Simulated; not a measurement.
# CuO: magnetic states

The task, for CuO: compare magnetic states.

Method: DFT PBE+U, scalar-relativistic, plane waves, PAW.

### Step 1. The structure to begin with

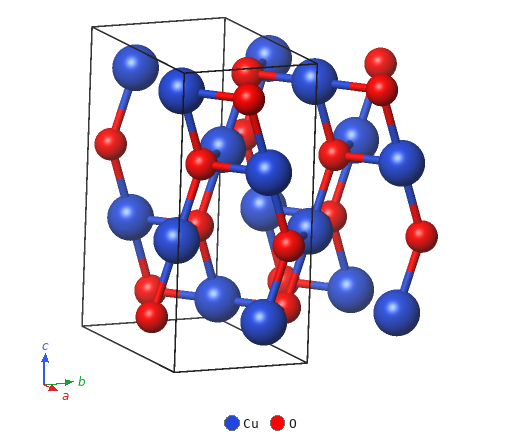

The starting structure, seen slightly off an axis (copper blue, oxygen red). 1×2×1 cells are drawn.

Structure file:

```
CELL_PARAMETERS angstrom
3.83394 0.00000 5.05807
0.00000 3.42300 0.00000
-5.53406 0.00000 5.05807
ATOMIC_POSITIONS crystal
Cu 0.12500 0.25000 0.87500
Cu 0.62500 0.25000 0.37500
Cu 0.37500 0.75000 0.62500
Cu 0.87500 0.75000 0.12500
Cu 0.37500 0.75000 0.12500
Cu 0.87500 0.75000 0.62500
Cu 0.12500 0.25000 0.37500
Cu 0.62500 0.25000 0.87500
O 0.12500 0.41840 0.12500
O 0.62500 0.41840 0.62500
O 0.37500 0.91840 0.87500
O 0.87500 0.91840 0.37500
O 0.37500 0.58160 0.37500
O 0.87500 0.58160 0.87500
O 0.12500 0.08160 0.62500
O 0.62500 0.08160 0.12500
```

The structure rests on an entry of the Crystallography Open Database; cell or positions may have been set otherwise for this series.

### Step 2. Single point: CuO, moments +−−++−−+

input.yaml

```yaml
crystal:
  lattice:
    - [3.833939426, 0.0, 5.0580666287]
    - [0.0, 3.423, 0.0]
    - [-5.534060574, 0.0, 5.0580666287]
  atoms:
    - { symbol: Cu, position: [0.125, 0.25, 0.875], spin: 1.0 }
    - { symbol: Cu, position: [0.625, 0.25, 0.375], spin: -1.0 }
    - { symbol: Cu, position: [0.375, 0.75, 0.625], spin: -1.0 }
    - { symbol: Cu, position: [0.875, 0.75, 0.125], spin: 1.0 }
    - { symbol: Cu, position: [0.375, 0.75, 0.125], spin: 1.0 }
    - { symbol: Cu, position: [0.875, 0.75, 0.625], spin: -1.0 }
    - { symbol: Cu, position: [0.125, 0.25, 0.375], spin: -1.0 }
    - { symbol: Cu, position: [0.625, 0.25, 0.875], spin: 1.0 }
    - { symbol: O, position: [0.125, 0.4184, 0.125] }
    - { symbol: O, position: [0.625, 0.4184, 0.625] }
    - { symbol: O, position: [0.375, 0.9184, 0.875] }
    - { symbol: O, position: [0.875, 0.9184, 0.375] }
    - { symbol: O, position: [0.375, 0.5816, 0.375] }
    - { symbol: O, position: [0.875, 0.5816, 0.875] }
    - { symbol: O, position: [0.125, 0.0816, 0.625] }
    - { symbol: O, position: [0.625, 0.0816, 0.125] }
magnetization:
  spin_polarized: true
scf:
  occupations: { method: gaussian, width: 0.02 }
output:
  forces: true
  stress: true
  populations: true
  write_density: true
  write_potential: true
  elf: true
  volumetric_format: npy
hamiltonian:
  hubbard: { sites: [{ species: Cu, l: d, u_eff: 4.0 }] }
  xc: pbe
kpoints:
  mp_grid: { grid: [3, 6, 3] }
```

The run is started by

```sh
dft run input.yaml --threads 4 --pin off --max-ram 12288MiB --backend cpu --events-out ev --progress --plain --runs-dir out
```

Log:

```text
Warning: RAYON_NUM_THREADS=4 ignored (pool sized by the plan → 4); use --threads N
Cu: projections on atomic orbitals take those of the free atom [Ne] 3s2 3p6 3d10 4s1, of charge +0.00 (hamiltonian.pseudopotentials.projection_atoms); the dataset's partial waves leave at most 2.0e-6 of an orbital's norm unspanned inside its sphere
O: projections on atomic orbitals take those of the free atom [He] 2s2 2p4, of charge +0.00 (hamiltonian.pseudopotentials.projection_atoms); the dataset's partial waves leave at most 1.9e-8 of an orbital's norm unspanned inside its sphere
Engine: dft, aarch64-unknown-linux-gnu
Pseudopotentials: kind: paw
Pseudopotential: Cu, paw, valence charge 19, recommended cutoff 420 eV (normal), Cu.paw
Pseudopotential: O, paw, valence charge 6, recommended cutoff 420 eV (normal), O.paw
Functional definition: PBE
  parameter kappa = 0.804
  parameter beta = 0.06672455060314922
  exchange = pbe_x(kappa = kappa, mu = beta*pi^2/3)
  correlation = pbe_c(beta = beta)
Crystal: 16 atoms, lattice volume = 162.195 Å³
Basis set: ecut = 420 eV, 3173 PW (Γ), exchange–correlation on 90×48×108 points (8 copies of the dense FFT grid, shifted against one another)
Bands: 125, of which v1, the nominal top of the filled ones, is band 100 counted from 1 (99 counted from 0)
Symmetry: 4 space group operations
Space group: P21/c (ITA 14), of the structure as read, at distance tolerance 5.5e-5 Å
Magnetic group: BNS 14.80 (UNI 87), of the structure as read, at distance tolerance 5.5e-5 Å
k-points: 20 of 54
Non-local potential: Cu, projectors of the file, l = 0: 3, l = 1: 2, l = 2: 3, l = 3: 1
Non-local potential: O, projectors of the file, l = 0: 2, l = 1: 2, l = 2: 1
PAW form: soft (Blöchl's): semilocal exchange-correlation on the pseudo side does not see the compensation charge
PAW one-centre angular grid: Cu, 590 points (default); XC on 64 Gauss nodes
PAW one-centre angular grid: O, 110 points (default); XC on 64 Gauss nodes
Initial density: superposition of atomic densities (chi_scale 0.1, normalization cell, long waves kept (reshape's long-wave potential 0.00 eV rms))
Starting moments: Σ|m| = 8 μB on 8 of 16 sites
Starting magnetic order: antiferromagnet; a translation exchanges its spin sublattices: spin-degenerate at every k-point
Initial wavefunctions: pseudopotential atomic-orbital guess
Functional: x = pbe(κ = 0.804, μ = 0.2195149727645171), c = pbe(β = 0.06672455060314922)
the translation (0.5, 0, 0.5) carries every atom to within crystal.symmetry.tolerance of an atom of its element with the starting moment reversed, but both spin channels are solved: the dense FFT box has an odd point count along it
iter 1 solved again at ethr=1.88e-3 eV; its pass at ethr=3.10e-3 eV (dr2=3.75e0 eV) is discarded
SCF iter   1: F=—  HF=-57519.887893 eV  |F-HF|=—  |Δ(HF+E_count)|=         —  Δρ=8.38e-2 (↑8.38e-2 ↓8.38e-2)  dr2=3.79e0  dr2_m=8.82e0  M=-0.000 μB ∫|m|=3.125 μB  β_m=0.30  ethr=1.88e-3  ⟨swp⟩=1.6  Hψ=21782  notcnv=0
preconditioner: auto → Resta (q_TF=auto, 2.825 Å⁻¹)  ε∞=7.3  [insulator: Δε(μ)=0.087 eV  Ē_g=13.523 eV  σ=0.020 eV  W_gap=0.70  n_scr=68 (ndim 8)  ℏωp=34.0 eV  f_vac=0.000  D(μ)=3.61/eV (n_scr^D=16)  ε∞_Penn≈7.3]
spin=Collinear: Resta preconditioning applied to the charge; magnetization (m = ρ↑ − ρ↓) channel mixes plain (no charge-response kernel on spin).
SCF iter   2: F=—  HF=-57520.754761 eV  |F-HF|=—  |Δ(HF+E_count)|=   8.67e-1  Δρ=4.91e-2 (↑4.91e-2 ↓4.91e-2)  dr2=6.90e-1  dr2_m=2.91e0  M=-0.000 μB ∫|m|=3.953 μB  β_m=0.30  ethr=1.88e-3  ⟨swp⟩=2.1  Hψ=7546  notcnv=0
SCF iter   3: F=—  HF=-57521.799787 eV  |F-HF|=—  |Δ(HF+E_count)|=    1.05e0  Δρ=3.24e-2 (↑3.24e-2 ↓3.24e-2)  dr2=4.45e-1  dr2_m=1.18e0  M=0.000 μB ∫|m|=4.318 μB  β_m=0.30  ethr=3.45e-4  ⟨swp⟩=2.0  Hψ=7108  notcnv=0  defer=822
SCF iter   4: F=—  HF=-57522.693056 eV  |F-HF|=—  |Δ(HF+E_count)|=   8.93e-1  Δρ=1.79e-2 (↑1.79e-2 ↓1.78e-2)  dr2=1.74e-2  dr2_m=4.65e-1  M=0.000 μB ∫|m|=4.607 μB  β_m=0.30  ethr=2.23e-4  ⟨swp⟩=3.0  Hψ=8488  notcnv=0  defer=834
SCF iter   5: F=—  HF=-57522.976974 eV  |F-HF|=—  |Δ(HF+E_count)|=   2.84e-1  Δρ=1.11e-2 (↑1.11e-2 ↓1.11e-2)  dr2=1.15e-1  dr2_m=1.53e-1  M=0.000 μB ∫|m|=4.979 μB  β_m=1.00  ethr=8.71e-6  ⟨swp⟩=2.0  Hψ=8490  notcnv=0  defer=834
SCF iter   6: F=—  HF=-57523.199431 eV  |F-HF|=—  |Δ(HF+E_count)|=   2.22e-1  Δρ=1.02e-2 (↑1.02e-2 ↓1.02e-2)  dr2=4.13e-1  dr2_m=7.78e-3  M=0.000 μB ∫|m|=5.073 μB  β_m=0.30  ethr=8.71e-6  ⟨swp⟩=3.0  Hψ=10680  notcnv=0  defer=834
SCF iter   7: F=—  HF=-57523.270747 eV  |F-HF|=—  |Δ(HF+E_count)|=   7.13e-2  Δρ=4.32e-3 (↑4.32e-3 ↓4.29e-3)  dr2=1.95e-3  dr2_m=2.63e-2  M=0.000 μB ∫|m|=5.375 μB  β_m=1.00  ethr=8.71e-6  ⟨swp⟩=3.0  Hψ=9724  notcnv=0  defer=836
SCF iter   8: F=—  HF=-57523.370304 eV  |F-HF|=—  |Δ(HF+E_count)|=   9.96e-2  Δρ=3.83e-3 (↑3.83e-3 ↓3.83e-3)  dr2=2.56e-2  dr2_m=1.47e-2  M=0.000 μB ∫|m|=5.594 μB  β_m=1.00  ethr=9.73e-7  ⟨swp⟩=2.0  Hψ=8324  notcnv=0  defer=836
SCF iter   9: F=—  HF=-57523.468658 eV  |F-HF|=—  |Δ(HF+E_count)|=   9.84e-2  Δρ=6.49e-3 (↑6.47e-3 ↓6.49e-3)  dr2=1.59e-1  dr2_m=1.70e-2  M=0.000 μB ∫|m|=5.796 μB  β_m=1.00  ethr=9.73e-7  ⟨swp⟩=2.0  Hψ=8168  notcnv=0  defer=836
[... 3 lines left out ...]
Mixer restart at iter 12: flushing history
spin-set hold released at iteration 12 (site moments contracting): the magnetisation degrees of freedom join the quasi-Newton model from the next iteration; the mixer history was flushed
SCF iter  13: F=—  HF=-57523.585798 eV  |F-HF|=—  |Δ(HF+E_count)|=   6.07e-3  Δρ=1.48e-3 (↑1.48e-3 ↓1.47e-3)  dr2=1.10e-2  dr2_m=1.21e-4  M=0.000 μB ∫|m|=6.034 μB  β_m=0.41  ethr=9.73e-7  ⟨swp⟩=2.8  Hψ=8852  notcnv=0  defer=834
SCF iter  14: F=—  HF=-57523.601440 eV  |F-HF|=—  |Δ(HF+E_count)|=   1.56e-2  Δρ=2.22e-3 (↑2.21e-3 ↓2.22e-3)  dr2=1.76e-2  dr2_m=2.21e-3  M=0.000 μB ∫|m|=6.103 μB  β_m=0.44  ethr=9.73e-7  ⟨swp⟩=2.0  Hψ=9368  notcnv=0  defer=834
SCF iter  15: F=—  HF=-57523.606152 eV  |F-HF|=—  |Δ(HF+E_count)|=   4.71e-3  Δρ=1.09e-3 (↑1.09e-3 ↓1.08e-3)  dr2=7.21e-4  dr2_m=1.54e-3  M=0.000 μB ∫|m|=6.151 μB  β_m=0.71  ethr=9.73e-7  ⟨swp⟩=2.0  Hψ=8332  notcnv=0  defer=834
SCF iter  16: F=—  HF=-57523.606532 eV  |F-HF|=—  |Δ(HF+E_count)|=   3.81e-4  Δρ=2.00e-4 (↑1.71e-4 ↓2.00e-4)  dr2=8.15e-5  dr2_m=2.17e-5  M=0.000 μB ∫|m|=6.173 μB  β_m=0.72  ethr=3.60e-7  ⟨swp⟩=2.0  Hψ=7106  notcnv=0  defer=834
SCF iter  17: F=—  HF=-57523.606622 eV  |F-HF|=—  |Δ(HF+E_count)|=   8.94e-5  Δρ=1.07e-4 (↑8.46e-5 ↓1.07e-4)  dr2=2.91e-5  dr2_m=7.00e-7  M=0.000 μB ∫|m|=6.167 μB  β_m=0.86  ethr=4.08e-8  ⟨swp⟩=2.0  Hψ=8306  notcnv=0  defer=832
SCF iter  18: F=—  HF=-57523.606640 eV  |F-HF|=—  |Δ(HF+E_count)|=   1.82e-5  Δρ=1.56e-4 (↑1.48e-4 ↓1.56e-4)  dr2=9.00e-5  dr2_m=3.81e-6  M=0.000 μB ∫|m|=6.169 μB  β_m=0.60  ethr=1.45e-8  ⟨swp⟩=2.0  Hψ=8142  notcnv=0  defer=832  recentre
SCF iter  19: F=—  HF=-57523.606622 eV  |F-HF|=—  |Δ(HF+E_count)|=   1.84e-5  Δρ=1.37e-5 (↑1.37e-5 ↓1.01e-5)  dr2=4.35e-7  dr2_m=3.89e-8  M=0.000 μB ∫|m|=6.169 μB  β_m=0.80  ethr=1.45e-8  ⟨swp⟩=2.0  Hψ=8088  notcnv=0  defer=832
SCF iter  20: F=—  HF=-57523.606622 eV  |F-HF|=—  |Δ(HF+E_count)|=   6.40e-7  Δρ=7.92e-6 (↑7.92e-6 ↓7.78e-6)  dr2=2.03e-7  dr2_m=2.91e-8  M=0.000 μB ∫|m|=6.170 μB  β_m=0.90  ethr=2.18e-10  ⟨swp⟩=2.0  Hψ=6712  notcnv=0  defer=832
SCF iter  21: F=-57523.606622 eV  HF=-57523.606622 eV  |F-HF|=9.68e-10  |Δ(HF+E_count)|=   7.83e-8  Δρ=3.20e-6 (↑3.04e-6 ↓3.20e-6)  dr2=2.29e-8  dr2_m=6.18e-9  M=0.000 μB ∫|m|=6.170 μB  ethr=5.00e-11  ⟨swp⟩=12.1  Hψ=33031  notcnv=0
SCF 1 converged in 21 iterations: F = -57523.606622 eV  dr2 = 2.29e-8
SCF converged after 21 iterations
Magnetization: 0.0000 μB (100.0000 up, 100.0000 down)
Absolute magnetization: 6.0964 μB (∫|ρ↑−ρ↓|, with the PAW one-centre terms)
Spin contamination: 3.0823 ħ² per cell (⟨S²⟩ above its minimum at these occupations)
Per-site moments (μB) at R_I (Å): [(0.544283155107739, 0.8047527440498596), (-0.5442835295819047, 0.8047527440498597), (-0.544283529581905, 0.8047527440498597), (0.5442831551077394, 0.8047527440498597), (0.5442831551077386, 0.8047527440498596), (-0.5442835295819044, 0.8047527440498597), (-0.5442835295819045, 0.8047527440498596), (0.5442831551077382, 0.8047527440498597), (0.14816827170955488, 0.8047527440498596), (-0.14816778881964446, 0.8047527440498597), (0.14816827170955513, 0.8047527440498597), (-0.14816778881964499, 0.8047527440498597), (-0.14816778881964437, 0.8047527440498596), (0.1481682717095548, 0.8047527440498596), (-0.1481677888196443, 0.8047527440498597), (0.14816827170955513, 0.8047527440498597)]
Free energy (F): -57523.606622 eV
Harris-Foulkes:  -57523.606622 eV  (|F-HF|=9.68e-10)
Internal energy: -57523.606622 eV  (E = F + TS)
E sigma→0 (E₀):  -57523.606622 eV
Fermi energy:    11.853323 eV
--- Per-component energies (eV) ---
  E_band       = -3562.785472
  E_kinetic    = 3773.656202
  E_local      = -38646.477254  (includes V_loc(G=0)·N_el)
  E_nonlocal   = 3514.170734
  E_hartree    = 16738.210338
  E_xc         = -1295.538691
  E_vxc        = -1663.129555  (∫ρ·V_xc dr)
  E_hubbard    = 5.351331  (on-site DFT+U / exact-exchange correction)
  E_vhub       = -139.602641  (the Hubbard potential's part of the band-sum identity)
  E_paw        = -14557.757434  (= ΣΔE_a)
  E_vpaw       = -3877.827233  (= ΣTr[D̂ρ^β])
  E_aug_tail   = 0.022498  (compensation charges beyond the density's cutoff)
  E_ewald      = -27055.244346
  E_smearing   = -0.000000  (= −TS)
  E_closure    = -0.000000  (closes the sum)
  Σ components = -57523.606622   (vs F -57523.606622, Δ=0.00e0)
--- Forces (eV/Å), atoms counted from 1 ---
  atom   1  Cu    -0.12783190     0.08736116     0.04985195
  atom   2  Cu    -0.12781773     0.08735828     0.04984009
  atom   3  Cu     0.12781773    -0.08735828    -0.04984009
  atom   4  Cu     0.12783190    -0.08736116    -0.04985195
  atom   5  Cu     0.12783190     0.08736116    -0.04985195
  atom   6  Cu     0.12781773     0.08735828    -0.04984009
  atom   7  Cu    -0.12781773    -0.08735828     0.04984009
  atom   8  Cu    -0.12783190    -0.08736116     0.04985195
  atom   9  O     -0.04007361     0.04932379     0.04243478
  atom  10  O     -0.04006734     0.04932124     0.04242928
  atom  11  O      0.04007361     0.04932379    -0.04243478
  atom  12  O      0.04006734     0.04932124    -0.04242928
  atom  13  O      0.04006734    -0.04932124    -0.04242928
  atom  14  O      0.04007361    -0.04932379    -0.04243478
  atom  15  O     -0.04006734    -0.04932124     0.04242928
  atom  16  O     -0.04007361    -0.04932379     0.04243478
  max |Σ_I F_I| component: 4.16e-17 eV/Å
--- Stress (GPa, compression-positive) ---
        7.061775       0.000000      -0.817551
        0.000000       7.697933      -0.000000
       -0.817553      -0.000000       7.695620
  P = ⅓ Tr σ = 7.4851 GPa (74.851 kbar)
--- Band table (eV; the first three rows and the last of 40) ---
  k-point 0 ↑: bands = ["-100.8025", "-100.8022", "-100.8020", "-100.8014", "-100.0681", "-100.0678", "-100.0676", "-100.0669", "-58.4995", "-58.4964", "-58.4960", "-58.4927", "-58.4533", "-58.4508", "-58.4507", "-58.4485", "-57.5573", "-57.5555", "-57.5511", "-57.5492", "-57.5492", "-57.5489", "-57.5461", "-57.5454", "-57.5415", "-57.5385", "-57.5370", "-57.5358", "-57.2758", "-57.2738", "-57.2707", "-57.2705", "-7.6480", "-6.7362", "-6.6709", "-6.5916", "-6.5830", "-6.2382", "-6.1956", "-5.9998", "3.6057", "4.2740", "4.8914", "4.9046", "4.9519", "5.1629", "5.3769", "5.9946", "6.0521", "6.1425", "6.2357", "6.2414", "6.2998", "6.3442", "6.5161", "6.6209", "6.6284", "6.9908", "7.0579", "7.0628", "7.0669", "7.1505", "7.3678", "7.4562", "7.5389", "7.5503", "7.6200", "7.6442", "7.6532", "7.6885", "7.7740", "7.7812", "7.8591", "7.9138", "7.9704", "8.0430", "8.0929", "8.1742", "8.2533", "8.4201", "8.4614", "8.4700", "8.7381", "9.0144", "9.1753", "9.2189", "9.2405", "9.2482", "9.3873", "9.4265", "9.4468", "9.5245", "9.6031", "9.6109", "9.7612", "9.9754", "10.5689", "10.6878", "10.6921", "11.2321", "12.3276", "12.7759", "13.2053", "13.3458", "13.7532", "15.5602", "17.4032", "17.4116", "17.7143", "17.7185", "18.2686", "19.3026", "20.4054", "20.7141", "22.2864", "22.4140", "22.4347", "23.6541", "24.1219", "24.1240", "24.5263", "24.5321", "24.7122", "25.4044", "25.4090"]
[... 3 lines left out ...]
Occupation matrices written to <dir>
--- Löwdin populations: 16 sites ---
  site symbol       q [e]    m [muB]
     0     Cu     17.9626     0.4872
     1     Cu     17.9626    -0.4872
     2     Cu     17.9626    -0.4872
     3     Cu     17.9626     0.4872
     4     Cu     17.9626     0.4872
     5     Cu     17.9626    -0.4872
     6     Cu     17.9626    -0.4872
     7     Cu     17.9626     0.4872
     8      O      6.9263     0.1951
     9      O      6.9263    -0.1951
    10      O      6.9263     0.1951
    11      O      6.9263    -0.1951
    12      O      6.9263    -0.1951
    13      O      6.9263     0.1951
    14      O      6.9263    -0.1951
    15      O      6.9263     0.1951
  spilling = 0.004442 (of n_electrons = 200.000000)
```

Run time: 48 s. Hardware: 4 threads of Arm Neoverse V1, shared host; peak memory 1.2 GiB.

Site by site:

```tsv
atom	moment in the atom's sphere (μB)	Löwdin electrons
Cu1	0.54	17.96
Cu2	-0.54	17.96
Cu3	-0.54	17.96
Cu4	0.54	17.96
Cu5	0.54	17.96
Cu6	-0.54	17.96
Cu7	-0.54	17.96
Cu8	0.54	17.96
O9	0.15	6.93
O10	-0.15	6.93
O11	0.15	6.93
O12	-0.15	6.93
O13	-0.15	6.93
O14	0.15	6.93
O15	-0.15	6.93
O16	0.15	6.93
```

The Löwdin counts miss 0.89 of the 200 electrons, which the atomic orbitals do not span, so they are no charges.

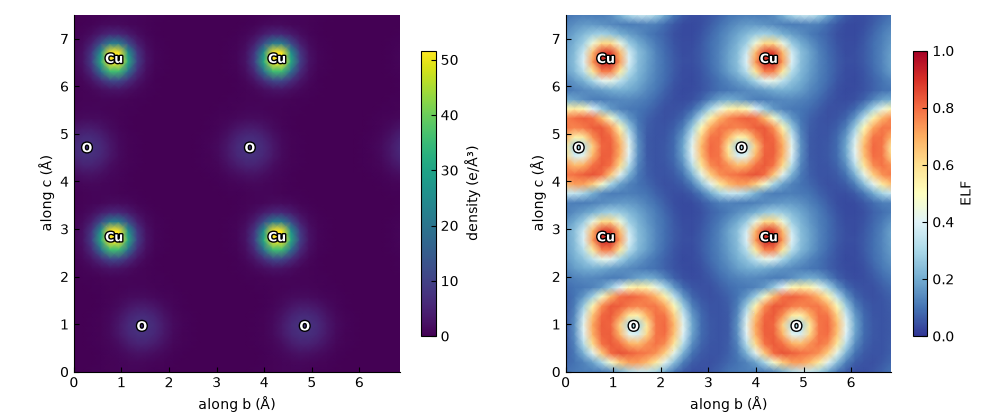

Density (left) and ELF (right) in a lattice plane of the grid's cell (edges 3.42 and 7.50 Å, at 0.125 of the third edge), which holds Cu and O. Only atoms in the plane are labelled; the density scale stops at 51.62 e/Å³. Both are smooth fields of the valence electrons: close to the nuclei they are not physical.

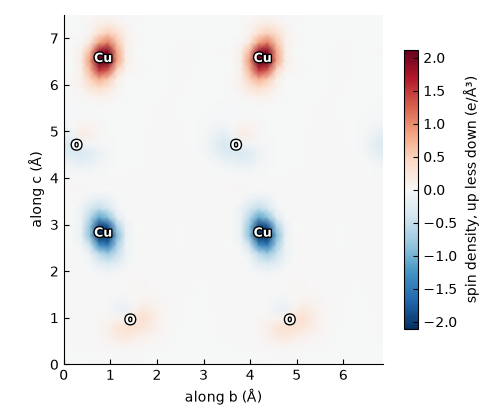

Spin density in a lattice plane of the grid's cell (edges 3.42 and 7.50 Å, at 0.125 of the third edge), which holds Cu and O.

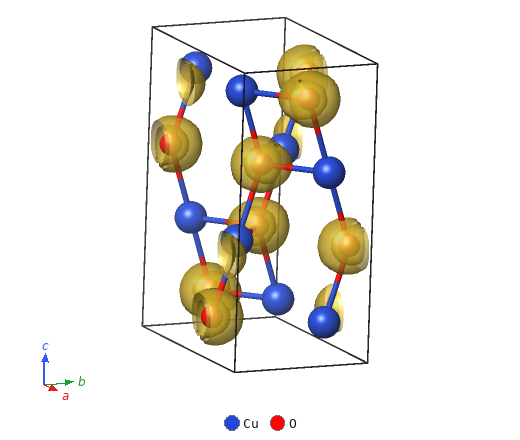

Surface of ELF = 0.78, drawn in one cell.

The highest ELF values outside the cores: 0.84 in the shell around O, 0.6 Å from O.

### Step 3. Single point: moments ++−−++−−

input.yaml, as its differences from that of step 2:

```diff
@@ -7,9 +7,9 @@
     - { symbol: Cu, position: [0.125, 0.25, 0.875], spin: 1.0 }
-    - { symbol: Cu, position: [0.625, 0.25, 0.375], spin: -1.0 }
+    - { symbol: Cu, position: [0.625, 0.25, 0.375], spin: 1.0 }
     - { symbol: Cu, position: [0.375, 0.75, 0.625], spin: -1.0 }
-    - { symbol: Cu, position: [0.875, 0.75, 0.125], spin: 1.0 }
+    - { symbol: Cu, position: [0.875, 0.75, 0.125], spin: -1.0 }
     - { symbol: Cu, position: [0.375, 0.75, 0.125], spin: 1.0 }
-    - { symbol: Cu, position: [0.875, 0.75, 0.625], spin: -1.0 }
+    - { symbol: Cu, position: [0.875, 0.75, 0.625], spin: 1.0 }
     - { symbol: Cu, position: [0.125, 0.25, 0.375], spin: -1.0 }
-    - { symbol: Cu, position: [0.625, 0.25, 0.875], spin: 1.0 }
+    - { symbol: Cu, position: [0.625, 0.25, 0.875], spin: -1.0 }
     - { symbol: O, position: [0.125, 0.4184, 0.125] }
@@ -30,6 +30,2 @@
   populations: true
-  write_density: true
-  write_potential: true
-  elf: true
-  volumetric_format: npy
 hamiltonian:
```

The run is started by

```sh
dft run input.yaml --threads 4 --pin off --max-ram 12288MiB --backend cpu --events-out ev --progress --plain --runs-dir out
```

Log, shortened:

```text
[...]
SCF converged after 21 iterations
an eigenvalue changed by more than its tolerance at an iteration that met the thresholds in force, so the SCF went on 1 time: the last check found none over its tolerance
Magnetization: 0.0000 μB (100.0000 up, 100.0000 down)
Absolute magnetization: 5.7568 μB (∫|ρ↑−ρ↓|, with the PAW one-centre terms)
Spin contamination: 3.1244 ħ² per cell (⟨S²⟩ above its minimum at these occupations)
[...]
Free energy (F): -57523.456305 eV
[...]
E sigma→0 (E₀):  -57523.456305 eV
Fermi energy:    12.041487 eV
[...]
--- Forces (eV/Å), atoms counted from 1 ---
  atom   1  Cu     0.00000000    -0.00000000     0.00000000
  atom   2  Cu     0.00000000    -0.00000000     0.00000000
  atom   3  Cu    -0.00000000    -0.00000000     0.00000000
  atom   4  Cu    -0.00000000    -0.00000000     0.00000000
[...]
--- Stress (GPa, compression-positive) ---
        7.634768       0.000000      -0.584483
        0.000000       7.702766      -0.000000
       -0.584358      -0.000000       7.628957
  P = ⅓ Tr σ = 7.6555 GPa (76.555 kbar)
--- Band table (eV; the first three rows and the last of 40) ---
[...]
Occupation matrices written to <dir>
--- Löwdin populations: 16 sites ---
  site symbol       q [e]    m [muB]
     0     Cu     17.9577     0.4904
     1     Cu     17.9577     0.4904
     2     Cu     17.9577    -0.4903
     3     Cu     17.9577    -0.4903
     4     Cu     17.9577     0.4904
     5     Cu     17.9577     0.4904
     6     Cu     17.9577    -0.4903
     7     Cu     17.9577    -0.4903
     8      O      6.9305    -0.0000
     9      O      6.9305    -0.0000
    10      O      6.9305    -0.0000
    11      O      6.9305    -0.0000
    12      O      6.9305    -0.0000
    13      O      6.9305    -0.0000
    14      O      6.9305    -0.0000
    15      O      6.9305    -0.0000
  spilling = 0.004470 (of n_electrons = 200.000000)
```

Wall time 52 s (4 threads of Arm Neoverse V1, shared host); peak memory 1.3 GiB.

By site:

```tsv
atom	moment in the atom's sphere (μB)	Löwdin electrons
Cu1	0.54	17.96
Cu2	0.54	17.96
Cu3	-0.54	17.96
Cu4	-0.54	17.96
Cu5	0.54	17.96
Cu6	0.54	17.96
Cu7	-0.54	17.96
Cu8	-0.54	17.96
O9	0.00	6.93
O10	0.00	6.93
O11	0.00	6.93
O12	0.00	6.93
O13	0.00	6.93
O14	0.00	6.93
O15	0.00	6.93
O16	0.00	6.93
```

The Löwdin counts miss 0.89 of the 200 electrons, which the atomic orbitals do not span, so they are no charges.

[end of part 1 of 2]
